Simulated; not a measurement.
# Energy along a hop: V_Br in Li₆Br₃N

A Br vacancy in Li₆Br₃N (P2₁/c), in a supercell of 40 atoms with charge +1. A path for a Br atom between two relaxed sites was found by the nudged elastic band method with three images, the highest of which climbs to the saddle (PBEsol). Points are images; the line only guides the eye.

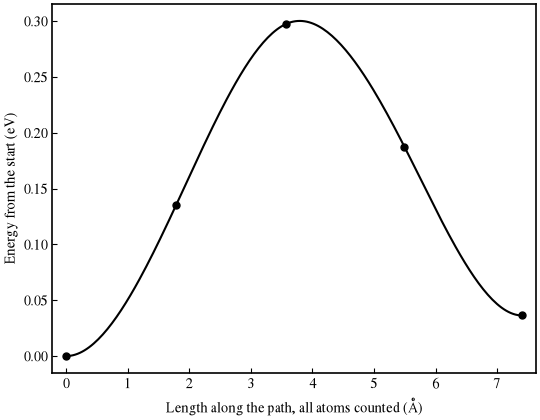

The barrier is 0.30 eV forwards and 0.26 eV back; the end lies 0.04 eV above the start. At the highest image the moving Br atom is 2.45 Å from its nearest neighbour, a Li atom, against 2.49 Å at the start. With an assumed attempt frequency of 10¹³ per second, that means about 1.0 × 10⁸ hops per second at 300 K. Charged cells stand in a uniform background. The host's structure is taken as given; whether Li₆Br₃N has it at room conditions isn't tested.

Values given without a source come from calculations.

Run time: 3 min on 4 threads of Arm Neoverse V2, shared host (nudged elastic band, PBEsol, Li24Br11N4, 39 atoms, charge +1, k-mesh 1×1×1, cutoff 420 eV).
